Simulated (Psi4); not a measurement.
# PBE0/def2-TZVP (core potential) run of IBr (SMILES BrI)

What is the vertical singlet–triplet gap of IBr at PBE0/def2-TZVP (core potential)? 

The results are computed with Psi4 1.11.

29 further runs of the same task are left out: 28 that didn't finish, 1 set aside as unsound or not needed.

**Experimental background.**

NIST CCCBDB quotes, for the gas: dipole moment 0.74 D.

How close the calculation comes is told below.

## 1. The structure to begin with

IBr has 2 atoms, charge 0, and is taken as a singlet. SMILES: `BrI`. Geometry: relaxed at PBE0-D4/def2-TZVP.

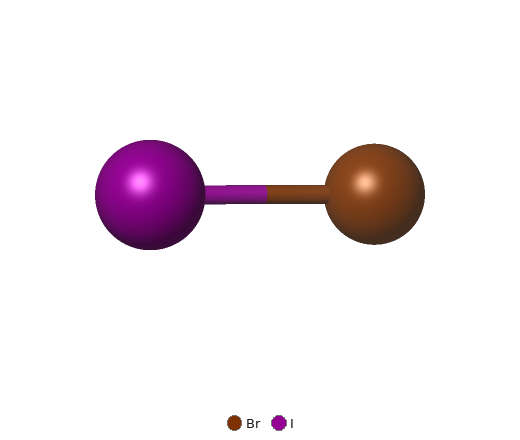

The structure, seen from a chosen angle (bromine brown, iodine purple).

## 2. Energy and forces at PBE0/def2-TZVP (core potential)

File job.py:

```python
import psi4

psi4.set_memory(2200000000)
psi4.set_num_threads(1)
psi4.core.set_output_file('output.dat', False)

molecule = psi4.geometry("""
0 1
Br     0.000000     0.000000    -0.002890
I      0.000000     0.000000     2.460860
units angstrom
symmetry c1
no_reorient
no_com
""")

psi4.set_options({
    'basis': 'def2-TZVP',
    'puream': True,
    'e_convergence': 1e-09,
    'd_convergence': 1e-08,
    'scf_type': 'pk',
    'dft_radial_points': 99,
    'dft_spherical_points': 590,
})

e = psi4.gradient("pbe0", molecule=molecule)
print('gradient / Eh bohr^-1')
print(e.np.round(6))
for k, v in sorted(psi4.core.scalar_variables().items()):
    print(f'{k:45s} {v:18.10f}')
```

Run with:

```bash
$ python job.py
```

output.dat:

```text
[...]
    !!!  WARNING: ECP capability is in beta. Please check occupations closely.  !!!
[...]
  Running in c1 symmetry.
[...]
  Nuclear repulsion =  187.937111856418085
[...]
  Multiplicity = 1
[...]
  Nalpha       = 30
  Nbeta        = 30
[...]
    Number of basis functions: 98
[...]
   @RKS iter   1: -2871.16314647906211   -3.43214e+00   1.60531e-02 DIIS/ADIIS
[...]
   @RKS iter  11: -2871.58535172298161   -9.09495e-13   1.32698e-09 DIIS
[...]
    Orbital Energies [Eh]
    ---------------------
    Doubly Occupied:
       1A   -483.289615     2A    -62.689051     3A    -56.463439
       4A    -56.458870     5A    -56.458870     6A     -8.807591
       7A     -6.939415     8A     -6.620647     9A     -6.606166
      10A     -6.606166    11A     -4.958249    12A     -4.940439
      13A     -4.940439    14A     -2.705720    15A     -2.701627
      16A     -2.701627    17A     -2.689896    18A     -2.689895
      19A     -1.984310    20A     -1.978669    21A     -1.978669
      22A     -1.963400    23A     -1.963399    24A     -0.833790
      25A     -0.706248    26A     -0.416332    27A     -0.359416
      28A     -0.359416    29A     -0.281116    30A     -0.281116
[...]
  @RKS Final Energy: -2871.58535172298161
   => Energetics <=
    Nuclear Repulsion Energy =            187.9371118564180847
    One-Electron Energy =               -4474.5779849358041247
    Two-Electron Energy =                1500.6371250577594765
    DFT Exchange-Correlation Energy =     -85.5816037013545241
    Empirical Dispersion Energy =           0.0000000000000000
    VV10 Nonlocal Energy =                  0.0000000000000000
    Total Energy =                      -2871.5853517229816134
[...]
 Multipole Moments:
 ------------------------------------------------------------------------------------
     Multipole            Electronic (a.u.)      Nuclear  (a.u.)        Total (a.u.)
 ------------------------------------------------------------------------------------
 L = 1.  Multiply by 2.5417464519 to convert [e a0] to [Debye]
 Dipole X            :          0.0000000            0.0000000            0.0000000
 Dipole Y            :         -0.0000000            0.0000000           -0.0000000
 Dipole Z            :       -115.7884135          116.0676400            0.2792265
 Magnitude           :                                                    0.2792265
[...]
  -Total Gradient:
     Atom            X                  Y                   Z
    ------   -----------------  -----------------  -----------------
       1       -0.000000000001    -0.000000000001     0.000054200463
       2       -0.000000000000    -0.000000000000    -0.000054079190
[...]
```

On the terminal:

```text
gradient / Eh bohr^-1
[[-0.0e+00 -0.0e+00  5.4e-05]
 [-0.0e+00 -0.0e+00 -5.4e-05]]
CURRENT ENERGY                                  -2871.5853517230
CURRENT REFERENCE ENERGY                        -2871.5853517230
DD SOLVATION ENERGY                                 0.0000000000
DFT FUNCTIONAL TOTAL ENERGY                     -2871.5853517230
DFT TOTAL ENERGY                                -2871.5853517230
DFT VV10 ENERGY                                     0.0000000000
DFT XC ENERGY                                     -85.5816037014
GRID ELECTRONS ALPHA                               29.9999995858
GRID ELECTRONS BETA                                29.9999995858
GRID ELECTRONS TOTAL                               59.9999991715
NUCLEAR REPULSION ENERGY                          187.9371118564
ONE-ELECTRON ENERGY                             -4474.5779849358
PCM POLARIZATION ENERGY                             0.0000000000
PE ENERGY                                           0.0000000000
SCF ITERATION ENERGY                            -2871.5853517230
SCF ITERATIONS                                     11.0000000000
SCF TOTAL ENERGY                                -2871.5853517230
TWO-ELECTRON ENERGY                              1500.6371250578
XC GRID RADIAL POINTS                              99.0000000000
XC GRID SPHERICAL POINTS                          590.0000000000
XC GRID TOTAL POINTS                           105061.0000000000
```

Wall time 23 s (1 thread of Intel Xeon Platinum 8259CL at 2.50GHz (Skylake/Cascade Lake), shared host); peak memory 0.66 GiB.

## 3. The triplet: a single-point energy at UPBE0/def2-TZVP (core potential)

File job.in:

```
memory 2.2 GB

molecule system {
  0 3
  Br     0.000000     0.000000    -0.002890
  I      0.000000     0.000000     2.460860
  symmetry c1
  no_reorient
  no_com
}

set {
  basis def2-TZVP
  reference uks
  puream true
  e_convergence 1e-09
  d_convergence 1e-08
  scf_type pk
  dft_radial_points 99
  dft_spherical_points 590
  maxiter 100
}

e_tot, wfn = energy("pbe0", return_wfn=True)
oeprop(wfn, "WIBERG_LOWDIN_INDICES", "LOWDIN_CHARGES", "QUADRUPOLE", title="PBE0")
```

Run with:

```bash
$ psi4 job.in job.out -n 1
```

job.out:

```text
[...]
    !!!  WARNING: ECP capability is in beta. Please check occupations closely.  !!!
[...]
  Running in c1 symmetry.
[...]
  Nuclear repulsion =  187.937111856418085
[...]
  Multiplicity = 3
[...]
  Nalpha       = 31
  Nbeta        = 29
[...]
    Number of basis functions: 98
[...]
   @UKS iter   1: -2871.05927357959581   -3.32827e+00   1.61310e-02 DIIS/ADIIS
[...]
   @UKS iter  13: -2871.51320674976296   -5.45697e-12   6.08199e-09 DIIS
[...]
   @S^2 Observed:                2.005954534E+00
[...]
    Orbital Energies [Eh]
    ---------------------
    Alpha Occupied:
       1A   -483.275037     2A    -62.674940     3A    -56.448001
       4A    -56.447605     5A    -56.444458     6A     -8.795671
       7A     -6.946470     8A     -6.603248     9A     -6.601992
      10A     -6.593212    11A     -4.959142    12A     -4.956236
      13A     -4.945067    14A     -2.690843    15A     -2.690542
      16A     -2.684112    17A     -2.683188    18A     -2.681359
      19A     -1.988983    20A     -1.988237    21A     -1.979093
      22A     -1.976737    23A     -1.974508    24A     -0.843231
      25A     -0.732183    26A     -0.433161    27A     -0.385125
      28A     -0.361875    29A     -0.316101    30A     -0.289415
      31A     -0.209567
[...]
  @UKS Final Energy: -2871.51320674976296
   => Energetics <=
    Nuclear Repulsion Energy =            187.9371118564180847
    One-Electron Energy =               -4474.8183405185282027
    Two-Electron Energy =                1500.9635131236334473
    DFT Exchange-Correlation Energy =     -85.5954912112854913
    Empirical Dispersion Energy =           0.0000000000000000
    VV10 Nonlocal Energy =                  0.0000000000000000
    Total Energy =                      -2871.5132067497625030
[...]
 Multipole Moments:
 ------------------------------------------------------------------------------------
     Multipole            Electronic (a.u.)      Nuclear  (a.u.)        Total (a.u.)
 ------------------------------------------------------------------------------------
 L = 1.  Multiply by 2.5417464519 to convert [e a0] to [Debye]
 Dipole X            :          0.0000000            0.0000000            0.0000000
 Dipole Y            :         -0.0000000            0.0000000           -0.0000000
 Dipole Z            :       -115.7068767          116.0676400            0.3607633
 Magnitude           :                                                    0.3607633
 L = 2.  Multiply by 1.3450342976 to convert [e a0^2] to [Debye ang]
 Quadrupole XX       :        -31.8911526            0.0000000          -31.8911526
 Quadrupole XY       :          0.0312344            0.0000000            0.0312344
[...]
```

It took 12 s on 1 thread of Intel Xeon Platinum 8259CL at 2.50GHz (Skylake/Cascade Lake), shared host; peak memory 0.66 GiB.

## 4. Results

Level: PBE0/def2-TZVP (core potential).

```
                                        quantity           value
                           singlet: total energy  -2871.58535 Eh
                          singlet: dipole moment          0.71 D
                            singlet: HOMO energy        -7.65 eV
                            singlet: LUMO energy        -3.56 eV
                          singlet: HOMO–LUMO gap         4.09 eV
               singlet: largest force on an atom      0.003 eV/Å
                           triplet: total energy  -2871.51321 Eh
                          triplet: dipole moment          0.92 D
     triplet: HOMO energy (highest over α and β)        -5.70 eV
      triplet: LUMO energy (lowest over α and β)        -5.54 eV
                                   triplet: ⟨S²⟩           2.006
vertical energy of the triplet above the singlet        1.963 eV
```

What this shows: At this shape the triplet lies 1.96 eV (45 kcal/mol) above the singlet. At PBE0/def2-TZVP: Experiment gives 0.74 D for the dipole moment (NIST CCCBDB), so the computed value is 0.03 D (4 %) too low.
